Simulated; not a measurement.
# AlN (F-43m): Sb_Al, q = +2, part 2 of 2

Wanted: the geometry of Sb_Al at charge +2 in AlN (F-43m), and the states that it brings. We take a cell of 54 host atoms with 1 Al taken out and 1 Sb put in.

Plane-wave PAW DFT, r2SCAN; relaxation and single points of a defect supercell at fixed charge in a uniform background.

So far: Set-up; Relaxing the atoms, r2SCAN.

## 2. Relaxing the atoms, r2SCAN (continued)

Level of this step: plane-wave PAW DFT, r2SCAN; relaxation of all atoms of a defect supercell at fixed charge in a uniform background; PAW set soft_1.

Step by step:

| step | energy less that of the first step (eV) | largest force component (eV/Å) |
| --- | --- | --- |
| 1 | 0.0000 | 2.3240 |
| 2 | -2.1782 | 1.2739 |
| 3 | -2.6461 | 0.1466 |
| 4 | -2.6206 | 0.3100 |
| 5 | -2.6497 | 0.0180 |

Relaxation step 4 was tried and not accepted.

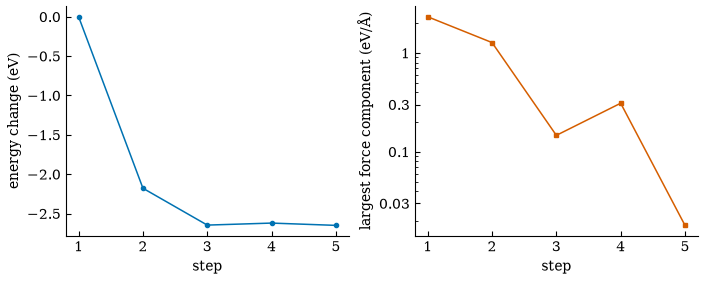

Energy and largest force along the relaxation.

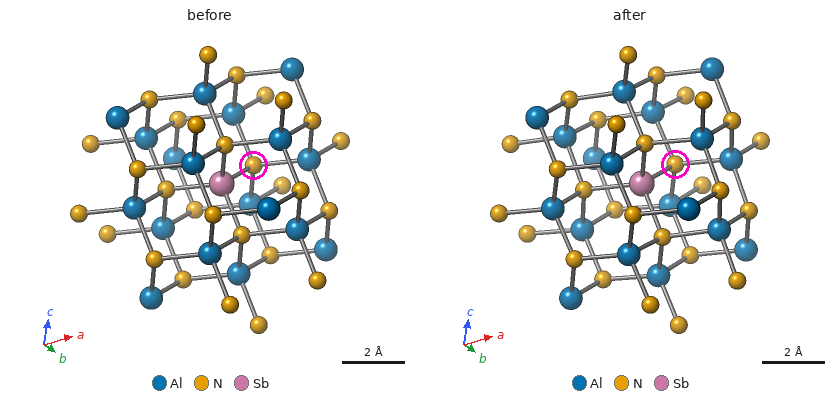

Before and after: the atoms that start within 5 Å of the centre. N36, which moves most, is ringed if it is among them.

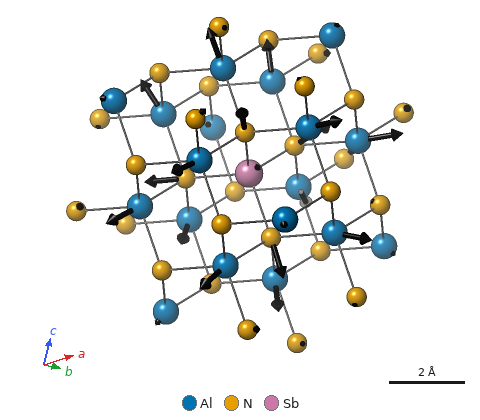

Displacements in the relaxation from the typed sites near the centre, exaggerated, the mean shift taken out; the longest in the cell stands for 0.10 Å.

The atoms that moved most (Å, from the sites as typed, ahead of the random displacement, the mean shift of all atoms taken out):

| atom | dx | dy | dz | length |
| --- | --- | --- | --- | --- |
| N36 | 0.057 | 0.057 | 0.057 | 0.099 |
| N30 | -0.046 | 0.041 | -0.045 | 0.076 |
| N18 | 0.041 | -0.045 | -0.045 | 0.075 |
| N34 | -0.045 | -0.045 | 0.041 | 0.075 |
| Al53 | -0.028 | 0.049 | 0.049 | 0.075 |
| Al23 | 0.049 | -0.028 | 0.048 | 0.074 |
| Al31 | 0.048 | 0.049 | -0.028 | 0.074 |
| Al29 | -0.046 | -0.033 | -0.046 | 0.073 |

The largest force component ends at 0.0180 eV/Å, within the tolerance of 0.02 eV/Å. The energy fell by 2.65 eV, counted from the randomly displaced start.

Neighbours of Sb35 at the end:

| atom | distance (Å) |
| --- | --- |
| N30 | 1.971 |
| N18 | 1.971 |
| N34 | 1.971 |
| N36 | 1.980 |
| Al31 | 3.149 |
| Al53 | 3.150 |
| Al23 | 3.150 |
| Al25 | 3.152 |
| Al13 | 3.152 |
| Al47 | 3.153 |
| Al21 | 3.153 |
| Al5 | 3.153 |
| Al51 | 3.154 |
| Al17 | 3.163 |
| Al29 | 3.163 |
| Al33 | 3.164 |

## 3. Single point on the relaxed structure

The relaxed structure is kept and the sampling changed to a 2×2×2 shifted mesh. This run also reports how far each state near the gap is spread.

The sampling is now a 2×2×2 shifted mesh.

File qp2.point/input.yaml:

```yaml
crystal:
  checkpoint: "../qp2.relax.run"
  host: checkpoint
total_charge: 2
basis:
  ecutwfc: 500
  xc_grid: 2
hamiltonian:
  xc: r2scan
  pseudopotentials: { kind: paw, paw: { folder: soft_1 } }
kpoints:
  mp_grid: { grid: [2, 2, 2], shift: [0.5, 0.5, 0.5] }
scf:
  occupations: { method: fermi_dirac, width: 0.01 }
  max_iter: 100
output:
  forces: true
  eigenvalues: true
  charged_corrections:
    epsilon: 4.64
    static_epsilon: 8.51
    defect_position: [0.333333, 0.666667, 0.666667]
  eigenstates: { localisation: true }
  populations: true
  band_densities: [{ bands: [v1, v1] }, { bands: [c1, c1] }]
  write_density: true
  write_potential: true
  volumetric_format: npy
checkpoint:
  read: "../qp2.relax.run"
  write: "../qp2.point.run"
  compress: false
  write_wavefunctions: false
  write_every: 100000
```

Launch:

```sh
dft run input.yaml --threads 4 --pin off --max-ram 7536MiB --backend cpu --events-out ev --progress --plain --runs-dir out
```

Numbers of over 12 decimals in the logs are rounded to 6 here.

Log:

```text
[...]
crystal.checkpoint: the structure is that of <dir>, a `relax` run, at its step 5: its result, under r2scan at a charge of 2 e; 54 atoms read, 0 with a starting moment; crystal.structure_sha256 for this input is
[...]
Crystal: 54 atoms, lattice volume = 563.102 Å³
Basis set: ecut = 500 eV, 14331 PW (Γ), exchange–correlation on 144×144×144 points (8 copies of the dense FFT grid, shifted against one another)
Bands: 167, of which v1, the nominal top of the filled ones, is band 113 counted from 1 (112 counted from 0)
Symmetry: 1 space group operations
[...]
k-points: 4 of 8 (time reversal used)
[...]
Stability of the state it starts from, as read at its close in the unpolarized treatment: not read negative (Ritz values of 1 − χ₀K, real part plus size of imaginary part, from 0.98 to 1.4, by its mixing steps under no symmetry)
[...]
SCF iter   7: F=-31040.042983 eV  HF=-31040.042983 eV  |F-HF|=7.90e-9  |Δ(HF+E_count)|=   4.62e-8  Δρ=1.74e-6  dr2=1.63e-8  dr2_τ=2.28e-9  ethr=4.42e-11  ⟨swp⟩=20.0  Hψ=5793  notcnv=0
SCF 1 converged in 7 iterations: F = -31040.042983 eV  dr2 = 1.63e-8
[...]
SCF converged after 7 iterations
Free energy (F): -31040.042983 eV
[...]
Internal energy: -31040.042983 eV  (E = F + TS)
E sigma→0 (E₀):  -31040.042983 eV
Fermi energy:    9.028992 eV
[...]
--- Forces (eV/Å), atoms counted from 1 ---
  atom   1  Al     0.03448243     0.03573237     0.03628027
  atom   2  N     -0.03477767    -0.04167267    -0.04194560
  [... 2 atoms left out ...]
  atom   5  Al     0.02681658     0.06669792     0.06743175
  [... 12 atoms left out ...]
  atom  18  N      0.13077570    -0.08578084    -0.08460630
  [... 2 atoms left out ...]
  atom  21  Al     0.05595070     0.06039798     0.02950352
  [... 1 atom left out ...]
  atom  23  Al     0.02889974     0.06224455     0.03010613
  [... 6 atoms left out ...]
  atom  30  N     -0.08213400     0.14010537    -0.08316464
  [... 2 atoms left out ...]
  atom  33  Al     0.02851777     0.02836699     0.04807964
  atom  34  N     -0.08600556    -0.08764587     0.13701886
  atom  35  Sb     0.02648211     0.02608325     0.03883672
  atom  36  N     -0.04712253    -0.04657141    -0.04580607
  [... 14 atoms left out ...]
  atom  51  Al     0.07722000     0.06234142     0.02309164
  [... 3 atoms left out ...]
  max |Σ_I F_I| component: 3.58e-2 eV/Å
--- Charged-cell corrections in eV (Makov–Payne, q = +2.000 e, ε = 4.640 of the electrons, 8.510 with the ions) ---
[...]
E_corr1          = +2.170906  (monopole, q²α_M/2εL)
  F Makov-Payne    = n/a  (the rows are of the electrons' constant alone; dft place-levels tells what screens the charge)
[...]
--- Band table (eV) ---
[...]
[... further k-points left out ...]
--- Löwdin populations: 54 sites ---
  site symbol       q [e]
     0     Al      1.8665
     1      N      6.0330
  [... 2 atoms left out ...]
     4     Al      1.8745
  [... 12 atoms left out ...]
    17      N      5.9654
  [... 2 atoms left out ...]
    20     Al      1.8746
  [... 1 atom left out ...]
    22     Al      1.8754
  [... 6 atoms left out ...]
    29      N      5.9652
  [... 2 atoms left out ...]
    32     Al      1.8742
    33      N      5.9652
    34     Sb     13.0310
    35      N      5.9612
  [... 14 atoms left out ...]
    50     Al      1.8746
  [... 3 atoms left out ...]
  spilling = 0.007556 (of n_electrons = 226.000000)
--- Band densities, each state counted as filled ---
  window                                       electrons  max residual (eV)  cut levels
  bands: [v1, v1]                               2.000000             2.0e-9           1
  bands: [c1, c1]                               2.000000             3.9e-4           0
```

The job ended after 47 s (4 threads of Arm Neoverse V1, shared host; peak memory 2.6 GiB).

The column dr2 measures how far the density is from self-consistency, as an energy; F and HF (Harris–Foulkes) agree once it is small.

Under r2SCAN at a 2×2×2 shifted mesh the largest force component on this structure is 0.14 eV/Å, so it isn't at rest in these settings.

States next to the filling edge at the first k-point, on the run's own zero (eigenstates.tsv). The participation number counts the atoms that a state is spread over, of 54; bands count from 0.

| spin | band | energy (eV) | occupation | participation | largest share on | share |
| --- | --- | --- | --- | --- | --- | --- |
| both | 107 | 6.757 | 2.00 | 24.9 | N10 | 0.10 |
| both | 108 | 6.762 | 2.00 | 26.5 | N40 | 0.06 |
| both | 109 | 6.851 | 2.00 | 28.8 | N38 | 0.07 |
| both | 110 | 6.852 | 2.00 | 28.8 | N38 | 0.07 |
| both | 111 | 7.100 | 2.00 | 24.6 | N40 | 0.08 |
| both | 112 | 7.101 | 2.00 | 24.6 | N2 | 0.08 |
| both | 113 | 10.951 | 0.00 | 9.1 | Sb35 | 0.23 |
| both | 114 | 11.926 | 0.00 | 28.4 | Sb35 | 0.12 |
| both | 115 | 11.943 | 0.00 | 28.5 | Sb35 | 0.12 |
| both | 116 | 11.945 | 0.00 | 28.5 | Sb35 | 0.12 |
| both | 117 | 12.617 | 0.00 | 48.1 | Sb35 | 0.05 |

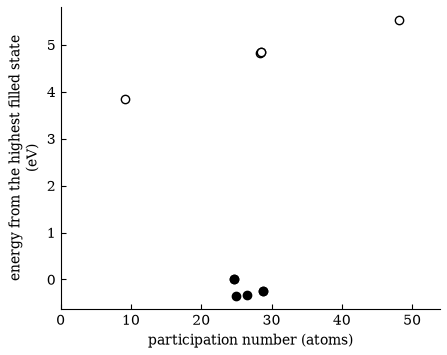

States next to the filling edge at the first k-point: energy against spread. Filled marks are occupied, open marks empty.

Under r2SCAN at the first k-point of a 2×2×2 shifted mesh, the highest filled state is spread over 25 of 54 atoms, and the lowest empty one, 3.85 eV above it, is spread over 9 of 54 atoms.

Löwdin populations of the atoms near the centre, and their excess over far atoms of the same element, which can also hold differences between inequivalent host sites (the log counts sites from 0):

| atom | distance from the centre (Å) | electrons | excess |
| --- | --- | --- | --- |
| Sb35 | 0.01 | 13.031 | - |
| N34 | 1.96 | 5.965 | -0.070 |
| N18 | 1.97 | 5.965 | -0.070 |
| N30 | 1.98 | 5.965 | -0.070 |
| N36 | 1.99 | 5.961 | -0.074 |
| Al21 | 3.15 | 1.875 | 0.009 |
| Al5 | 3.15 | 1.874 | 0.009 |
| Al51 | 3.15 | 1.875 | 0.009 |

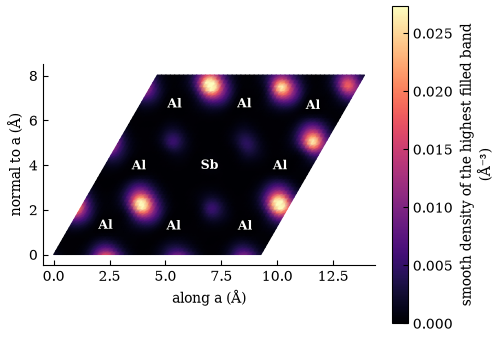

Smooth density of the highest filled band in the ac plane at fractional y = 0.667, through the centre, with atoms of Al and Sb within 0.45 Å of it.

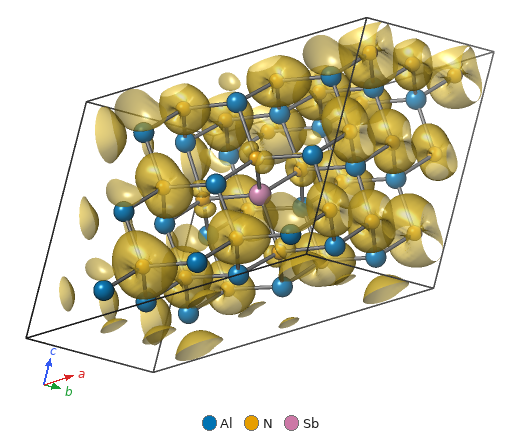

Surface of smooth density of the highest filled band = 0.0075 Å⁻³, which holds about 70 % of the integral of its size.

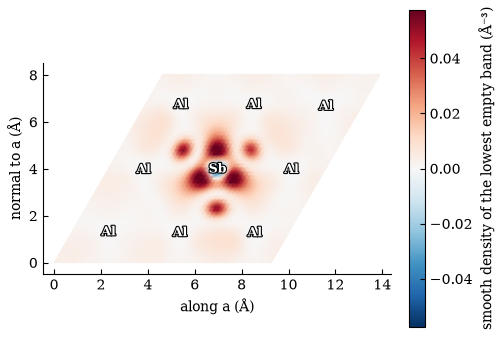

Smooth density of the lowest empty band in the ac plane at fractional y = 0.667, through the centre, with atoms of Al and Sb within 0.45 Å of it.

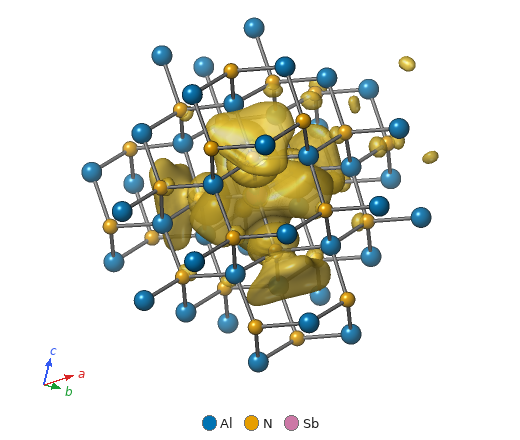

Surfaces of smooth density of the lowest empty band = ±0.007 Å⁻³, which hold about 50 % of the integral of its size. The two colours are the two signs. Atoms within 5.5 Å of the centre are drawn.

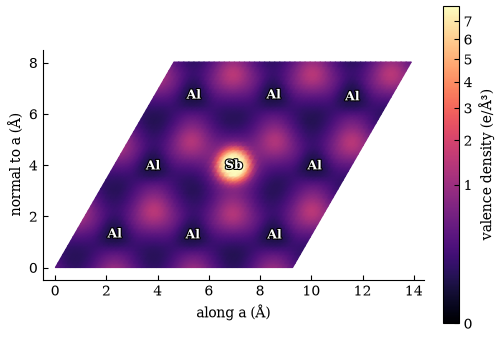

Valence density in the ac plane at fractional y = 0.667, through the centre, with atoms of Al and Sb within 0.45 Å of it. It is the smooth field of the valence electrons, not physical close to the nuclei. The colour scale is stretched toward low values.

From the caveats of place-levels on the r2SCAN run of this state at a 2×2×2 shifted mesh, each cut to its opening words:

- charge +2: it parts from the run at its places by a charge that spreads by about 2 Å along one vector (1.3 Å or more is wide), by its potential at epsilon 4.64, taken for [...]
- charge +2: its alignment with the host at atomic sites is doubtful: the mean over the far sites moves by -0.1136 eV from their farther parts to their nearer, more than [...]

## 4. What came out

* charge: +2
* total moment: none, the run has no spin polarisation
* energy gained in the first finished relaxation of this state as set up: 2.65 eV, from the randomly displaced start
* largest displacement from the ideal sites: 0.10 Å
* neighbours of Sb35: N 1.97, N 1.97, N 1.97, N 1.98, Al 3.15, Al 3.15, Al 3.15, Al 3.15, Al 3.15, Al 3.15, Al 3.15, Al 3.15, Al 3.15, Al 3.16 Å
* move of Sb35 off its site: 0.01 Å
* highest filled state at the first k-point: spread over 25 of 54 atoms
* lowest empty state at the first k-point: 3.85 eV above it, spread over 9 of 54 atoms

What this shows: At charge +2 the cell relaxes by 2.65 eV from its start (a figure that depends in part on that start) in its first finished relaxation; after the last one (r2SCAN) atoms stand up to 0.10 Å from the ideal sites; at the first k-point the highest filled state is spread over 25 of 54 atoms and the lowest empty one lies 3.85 eV above it. place-levels (r2SCAN) holds charge +2 at 0 μB, and puts (+2/+1) at 2.65 eV above the valence top, with a gap of 3.92 eV. The energy fell by 2.650 eV from the randomly displaced start; against the sites as typed, N36 ends farthest off, by 0.10 Å, once the mean shift is taken out. Against a neutral run at the same places, place-levels reads the difference in charge as wide (2.03 Å where it is widest against the cell, wide from 1.31 Å); the carrier so read can be that of either run. What this leaves open: r2SCAN makes the gap too small and tends to spread out bound carriers; spin–orbit coupling, which can matter with heavy atoms, is left out; force components of up to 0.14 eV/Å remain in a run at the final settings.

[Logs are printed without paths, hosts, clocks, repeated set-up lines and the standing remarks that a program may print on its own settings, such as how far it seeks lower states.]

[Hosts, paths, dates, database ids (printed as entryN), source tags and the programs' standing remarks are cut or masked in the printed files.]

[A defect's name tells the site on which it was built; relaxed atoms can leave that site.]

[For some hosts the program warned that the k-mesh of the response run may be too coarse for force constants and the static dielectric constant; such warnings are not shown here.]
